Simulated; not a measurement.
**AsH (triplet): one geometry, many settings at distance As1–H2 = 1.352 Å**

Aim: run AsH (triplet) at one geometry under a spread of methods and options, and see what each costs and gives.

Method: the settings change from run to run; program: unnamed code, Gaussian basis.

14 further runs of the same task are left out: 1 for a known fault of the program, 9 that didn't finish, 4 set aside as unsound or not needed.

### 1 The system

The geometry derives from a PBE0/def2-TZVP stationary point (not a proven minimum). One bond is set to the value named and the two fragments are kept rigid. No spin-orbit coupling is included. The filled d shell of As may be among the frozen orbitals whatever the setting's name suggests; the logs give the count.

2 atoms, charge 0, spin multiplicity 3.

Atoms are counted from 1 here; the program's logs count them from 0.

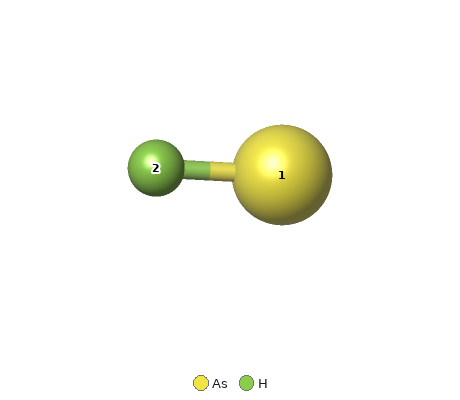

The structure; arsenic yellow, hydrogen green; atoms are numbered from 1 in the order of the file.

### 2 MP2 on ROHF/def2-SVPD

Input file in.yaml:

```yaml
crystal:
  periodic: [false, false, false]
  atoms:
    - {symbol: As, position_ang: [0.000000, 0.000000, 0.000000]}
    - {symbol: H, position_ang: [0.000000, 0.000000, 1.352000]}
basis:
  gaussian: {orbitals: def2-SVPD}
magnetization: {spin_polarized: false, initial_magnetization: 2}
correlation: {method: mp2, electrons: all}
```

Launch:

```sh
$ dft run in.yaml --threads 1 --pin off --events-out ev --progress --plain --max-ram 2393MiB
```

Log:

```text
Functional definition: HF
  name "HF"
  cite "Fock, Z. Phys. 61, 126 (1930) doi:10.1007/BF01340294"
  parent pbe
  exchange = exact_x
  correlation = 0
441 factors; integrals over basis functions are off by at most 1.2e-3 eV
mean field evaluation 1: about -60802.7176 eV, gradient 6.1e0 eV
mean field evaluation 2: about -60802.7194 eV, gradient 6.1e0 eV
mean field evaluation 4: about -60802.9603 eV, gradient 1.0e0 eV
mean field evaluation 8: about -60802.9626 eV, gradient 2.0e-4 eV
mean field -60802.96256277 eV, -2234.4676604537 hartree, gradient 1.4e-6 eV, S^2 2.000000; 0 other end points of the search recorded, 0 dependent functions left out
mean field evaluation 16: about -60803.1230 eV, gradient 2.4e-1 eV
reference -60802.96256277 eV, -2234.4676604537 hartree; 18, 16 occupied and 28, 30 virtual orbitals, 441 factors
second order -6.67065675 eV of doubles, -0.09246086 eV of singles
Total energy: -60809.72568039 eV, -2234.7162004417 hartree
```

Run time: 0.3 s. Hardware: 1 thread of Intel Xeon 6975P-C, shared host.

### 3 MP2 on UHF/def2-mTZVP

Input file in.yaml:

```yaml
crystal:
  periodic: [false, false, false]
  atoms:
    - {symbol: As, position_ang: [0.000000, 0.000000, 0.000000]}
    - {symbol: H, position_ang: [0.000000, 0.000000, 1.352000]}
basis:
  gaussian: {orbitals: def2-mTZVP}
magnetization: {spin_polarized: true, initial_magnetization: 2}
correlation: {method: mp2, electrons: valence}
accuracy: high
output: {forces: true}
```

Same command.

Log:

```text
Functional definition: HF
  name "HF"
  cite "Fock, Z. Phys. 61, 126 (1930) doi:10.1007/BF01340294"
  parent pbe
  exchange = exact_x
  correlation = 0
542 factors; integrals over basis functions are off by at most 4.8e-9 eV
mean field evaluation 1: about -60810.0833 eV, gradient 5.4e0 eV
mean field evaluation 2: about -60810.1667 eV, gradient 5.6e0 eV
mean field evaluation 4: about -60810.5159 eV, gradient 4.8e-1 eV
mean field evaluation 8: about -60810.5202 eV, gradient 2.9e-3 eV
mean field -60810.52017974 eV, -2234.7453977545 hartree, gradient 7.1e-8 eV, S^2 2.016928; 0 other end points of the search recorded, 0 dependent functions left out
9 core orbitals not correlated: weight in the atoms' cores, before any rotation towards them, 1.000 or more for the frozen orbitals, at most 0.000 for the correlated occupied ones
reference -60810.52017974 eV, -2234.7453977545 hartree; 9, 7 occupied and 21, 23 virtual orbitals, 542 factors
second order -4.88997636 eV of doubles, -0.00000000 eV of singles
the calculation of the forces begins
mean field evaluation 16: about -60810.4005 eV, gradient 6.5e-1 eV
Total energy: -60815.41015610 eV, -2234.9251010713 hartree
Atom 0 at     0.000000     0.000000     0.000000 Å, force     0.000000     0.000000    -4.738567 eV/Å
Atom 1 at     0.000000     0.000000     1.352000 Å, force    -0.000000    -0.000000     4.738567 eV/Å
Dipole moment:     0.000000    -0.000000     0.155405 e Å
```

It took 0.6 s on 1 thread of Intel Xeon 6975P-C, shared host.

From the report: ⟨S²⟩ of the determinant 2.017 (pure triplet: 2.00).

### 4 CCSDT(Q)/B on ROHF/STO-3G

Input file in.yaml:

```yaml
crystal:
  periodic: [false, false, false]
  atoms:
    - {symbol: As, position_ang: [0.000000, 0.000000, 0.000000]}
    - {symbol: H, position_ang: [0.000000, 0.000000, 1.352000]}
basis:
  gaussian: {orbitals: STO-3G, fitting: {mean_field: def2-universal-jkfit}}
magnetization: {spin_polarized: false, initial_magnetization: 2}
correlation: {method: ccsdt_q_b, electrons: outside_noble_gas}
output: {forces: true}
```

Launched as before.

Log:

```text
Functional definition: HF
  name "HF"
  cite "Fock, Z. Phys. 61, 126 (1930) doi:10.1007/BF01340294"
  parent pbe
  exchange = exact_x
  correlation = 0
284 factors; integrals over basis functions are off by at most 1.7e-2 eV
mean field evaluation 1: about -60132.2190 eV, gradient 4.4e0 eV
mean field evaluation 2: about -60132.2934 eV, gradient 6.2e-1 eV
mean field evaluation 4: about -60132.2953 eV, gradient 2.5e-5 eV
mean field evaluation 8: about -60132.2953 eV, gradient 8.8e-2 eV
mean field -60132.29533773 eV, -2209.8210945278 hartree, gradient 2.6e-7 eV, S^2 2.000000; 0 other end points of the search recorded, 0 dependent functions left out
14 core orbitals not correlated: weight in the atoms' cores, before any rotation towards them, 0.986 or more for the frozen orbitals, at most 0.006 for the correlated occupied ones
reference -60132.29533773 eV, -2209.8210945278 hartree; 4, 2 occupied and 1, 3 virtual orbitals, 284 factors
second order -0.30485258 eV of doubles, -0.04644295 eV of singles
cycle   1  -0.46513857 eV  change   -1.1e-1 eV  update   2.8e-2
cycle   2  -0.52287946 eV  change   -5.8e-2 eV  update   1.1e-2
cycle   3  -0.52487832 eV  change   -2.0e-3 eV  update   2.3e-3
cycle   4  -0.52545312 eV  change   -5.7e-4 eV  update   6.3e-4
cycle   5  -0.52533244 eV  change    1.2e-4 eV  update   1.9e-4
cycle   6  -0.52541082 eV  change   -7.8e-5 eV  update   5.9e-5
cycle   7  -0.52538978 eV  change    2.1e-5 eV  update   8.8e-6
cycle   8  -0.52539885 eV  change   -9.1e-6 eV  update   2.2e-6
cycle   9  -0.52539488 eV  change    4.0e-6 eV  update   5.0e-7
cycle  10  -0.52539612 eV  change   -1.2e-6 eV  update   2.1e-7
cycle  11  -0.52539609 eV  change    3.1e-8 eV  update   1.1e-8
perturbative correction 0.00000000 eV, 0.0000000000 hartree
the calculation of the forces begins
Total energy: -60132.82073382 eV, -2209.8404024779 hartree
Atom 0 at     0.000000     0.000000     0.000000 Å, force     0.000000    -0.000000    -3.994024 eV/Å
Atom 1 at     0.000000     0.000000     1.352000 Å, force    -0.000000     0.000000     3.994024 eV/Å
Dipole moment:     0.000000    -0.000000     0.169082 e Å
```

It took 0.96 s on 1 thread of Intel Xeon 6975P-C, shared host.

From the report: correlation -0.5254 eV; T1 0.015; largest double amplitude 0.08.

### 5 BCCD(T) on UHF/def2-mTZVP

Input file in.yaml:

```yaml
crystal:
  periodic: [false, false, false]
  atoms:
    - {symbol: As, position_ang: [0.000000, 0.000000, 0.000000]}
    - {symbol: H, position_ang: [0.000000, 0.000000, 1.352000]}
basis:
  gaussian: {orbitals: def2-mTZVP, fitting: {mean_field: def2-universal-jkfit}}
magnetization: {spin_polarized: true, initial_magnetization: 2}
correlation: {method: bccd_t, electrons: all}
scf: {omitted_lower_state_checks: [cluster_reference]}
```

The command is unchanged.

Log:

```text
Functional definition: HF
  name "HF"
  cite "Fock, Z. Phys. 61, 126 (1930) doi:10.1007/BF01340294"
  parent pbe
  exchange = exact_x
  correlation = 0
these checks for a lower state are left out or cut short: cluster_reference
284 factors; integrals over basis functions are off by at most 3.6e-1 eV
mean field evaluation 1: about -60810.1820 eV, gradient 5.5e0 eV
mean field evaluation 2: about -60810.4746 eV, gradient 1.9e0 eV
mean field evaluation 4: about -60810.5190 eV, gradient 1.7e-1 eV
mean field -60810.51934274 eV, -2234.7453669954 hartree, gradient 2.5e-6 eV, S^2 2.016927; 0 other end points of the search recorded, 0 dependent functions left out
reference -60810.51934274 eV, -2234.7453669954 hartree; 18, 16 occupied and 21, 23 virtual orbitals, 284 factors
second order -7.62843656 eV of doubles, -0.00000000 eV of singles
cycle   1  -7.17344483 eV  change    4.5e-1 eV  update   6.1e-2
cycle   2  -7.50152052 eV  change   -3.3e-1 eV  update   2.3e-2
cycle   3  -7.52457877 eV  change   -2.3e-2 eV  update   1.0e-2
cycle   4  -7.51479085 eV  change    9.8e-3 eV  update   3.0e-3
cycle   5  -7.51738097 eV  change   -2.6e-3 eV  update   9.7e-4
cycle   6  -7.51712928 eV  change    2.5e-4 eV  update   3.0e-4
cycle   7  -7.51703278 eV  change    9.7e-5 eV  update   8.2e-5
cycle   8  -7.51707701 eV  change   -4.4e-5 eV  update   2.7e-5
cycle   9  -7.51707247 eV  change    4.5e-6 eV  update   9.5e-6
perturbative correction -0.22873630 eV, -0.0084059041 hartree
Total energy: -60818.26515152 eV, -2235.0300202176 hartree
Checks for a lower state left out: cluster_reference
```

Wall time 1.5 s (1 thread of Intel Xeon 6975P-C, shared host).

From the report: ⟨S²⟩ of the determinant 2.017 (pure triplet: 2.00); correlation -7.7458 eV; largest double amplitude 0.04.

### 6 MP2 on ROHF/def2-mTZVP

Input file in.yaml:

```yaml
crystal:
  periodic: [false, false, false]
  atoms:
    - {symbol: As, position_ang: [0.000000, 0.000000, 0.000000]}
    - {symbol: H, position_ang: [0.000000, 0.000000, 1.352000]}
basis:
  gaussian: {orbitals: def2-mTZVP}
magnetization: {spin_polarized: false, initial_magnetization: 2}
correlation: {method: mp2, electrons: all}
output: {forces: true}
```

Same command.

Log:

```text
Functional definition: HF
  name "HF"
  cite "Fock, Z. Phys. 61, 126 (1930) doi:10.1007/BF01340294"
  parent pbe
  exchange = exact_x
  correlation = 0
410 factors; integrals over basis functions are off by at most 9.3e-4 eV
mean field evaluation 1: about -60810.1187 eV, gradient 6.2e0 eV
mean field evaluation 2: about -60810.1187 eV, gradient 6.2e0 eV
mean field evaluation 4: about -60810.3633 eV, gradient 1.1e0 eV
mean field evaluation 8: about -60810.3648 eV, gradient 1.3e-6 eV
mean field -60810.36483639 eV, -2234.7396889915 hartree, gradient 1.3e-6 eV, S^2 2.000000; 0 other end points of the search recorded, 0 dependent functions left out
mean field evaluation 16: about -60810.5201 eV, gradient 5.0e-4 eV
reference -60810.36483639 eV, -2234.7396889915 hartree; 18, 16 occupied and 21, 23 virtual orbitals, 410 factors
second order -7.71404931 eV of doubles, -0.09220884 eV of singles
the calculation of the forces begins
Total energy: -60818.17109454 eV, -2235.0265636873 hartree
Atom 0 at     0.000000     0.000000     0.000000 Å, force     0.000000     0.000000    -4.766726 eV/Å
Atom 1 at     0.000000     0.000000     1.352000 Å, force    -0.000000     0.000000     4.766726 eV/Å
Dipole moment:     0.000000    -0.000000     0.152257 e Å
```

Wall time 0.42 s (1 thread of Intel Xeon 6975P-C, shared host).

### 7 CCSDT(Q)/B on ROHF/cc-pVTZ-DK

in.yaml, as its differences from that of step 6:

```diff
@@ -6,5 +6,5 @@
 basis:
-  gaussian: {orbitals: def2-mTZVP}
+  gaussian: {orbitals: cc-pVTZ-DK}
 magnetization: {spin_polarized: false, initial_magnetization: 2}
-correlation: {method: mp2, electrons: all}
+correlation: {method: ccsdt_q_b, electrons: outside_noble_gas}
 output: {forces: true}
```

Launched as before.

Log:

```text
Functional definition: HF
  name "HF"
  cite "Fock, Z. Phys. 61, 126 (1930) doi:10.1007/BF01340294"
  parent pbe
  exchange = exact_x
  correlation = 0
590 factors; integrals over basis functions are off by at most 1.8e-7 eV
mean field evaluation 1: about -61486.0193 eV, gradient 6.2e0 eV
mean field evaluation 2: about -61486.0209 eV, gradient 6.2e0 eV
mean field evaluation 4: about -61486.3055 eV, gradient 9.5e-1 eV
mean field evaluation 8: about -61486.3077 eV, gradient 4.3e-4 eV
mean field evaluation 16: about -61486.3077 eV, gradient 2.3e-6 eV
mean field -61486.30771585 eV, -2259.5801316412 hartree, gradient 2.3e-6 eV, S^2 2.000000; 0 other end points of the search recorded, 0 dependent functions left out
14 core orbitals not correlated: weight in the atoms' cores, before any rotation towards them, 0.999 or more for the frozen orbitals, at most 0.000 for the correlated occupied ones
reference -61486.30771585 eV, -2259.5801316412 hartree; 4, 2 occupied and 39, 41 virtual orbitals, 590 factors
second order -2.68849602 eV of doubles, -0.08570234 eV of singles
cycle   1  -3.15861064 eV  change   -3.8e-1 eV  update   4.9e-2
cycle   2  -3.38466092 eV  change   -2.3e-1 eV  update   1.9e-2
cycle   3  -3.38594940 eV  change   -1.3e-3 eV  update   4.5e-3
cycle   4  -3.38649181 eV  change   -5.4e-4 eV  update   1.9e-3
cycle   5  -3.38679060 eV  change   -3.0e-4 eV  update   4.6e-4
cycle   6  -3.38643516 eV  change    3.6e-4 eV  update   2.2e-4
cycle   7  -3.38658294 eV  change   -1.5e-4 eV  update   9.2e-5
cycle   8  -3.38662627 eV  change   -4.3e-5 eV  update   3.8e-5
cycle   9  -3.38659057 eV  change    3.6e-5 eV  update   1.5e-5
cycle  10  -3.38659220 eV  change   -1.6e-6 eV  update   4.7e-6
cycle  11  -3.38659523 eV  change   -3.0e-6 eV  update   1.6e-6
cycle  12  -3.38659484 eV  change    3.9e-7 eV  update   4.2e-7
cycle  13  -3.38659443 eV  change    4.1e-7 eV  update   1.6e-7
perturbative correction -0.00224681 eV, -0.0000825689 hartree
the calculation of the forces begins
Total energy: -61489.69655710 eV, -2259.7046692600 hartree
Relativity: scalar
Atom 0 at     0.000000     0.000000     0.000000 Å, force     0.000000    -0.000000    -4.745312 eV/Å
Atom 1 at     0.000000     0.000000     1.352000 Å, force    -0.000000     0.000000     4.745312 eV/Å
Dipole moment:     0.000000    -0.000000     0.101215 e Å
```

Run time: 39 s. Hardware: 1 thread of Intel Xeon 6975P-C, shared host; peak memory 1.2 GiB.

From the report: correlation -3.3888 eV; T1 0.018; largest double amplitude 0.04.

### 8 All runs side by side

| level | correlated | functions | energy (eV) | time |
| --- | --- | --- | --- | --- |
| MP2 on ROHF/def2-SVPD | all | 46 | -60809.7257 | 0.3 s |
| MP2 on UHF/def2-mTZVP | valence | 39 | -60815.4102 | 0.6 s |
| CCSDT(Q)/B on ROHF/STO-3G | outside noble gas | 19 | -60132.8207 | 0.96 s |
| BCCD(T) on UHF/def2-mTZVP | all | 39 | -60818.2652 | 1.5 s |
| MP2 on ROHF/def2-mTZVP | all | 39 | -60818.1711 | 0.42 s |
| CCSDT(Q)/B on ROHF/cc-pVTZ-DK | outside noble gas | 57 | -61489.6966 | 39 s |

### 9 Results

| quantity | value |
| --- | --- |
| runs | 6 |
| quickest | MP2 on ROHF/def2-SVPD, 0.3 s |
| slowest | CCSDT(Q)/B on ROHF/cc-pVTZ-DK, 39 s |

Total energies in different bases, with other cores or another treatment of relativity can't be set against each other. CCSDT(Q)/B on ROHF/cc-pVTZ-DK took 128 times as long as MP2 on ROHF/def2-SVPD; the jobs differ in more than the method.
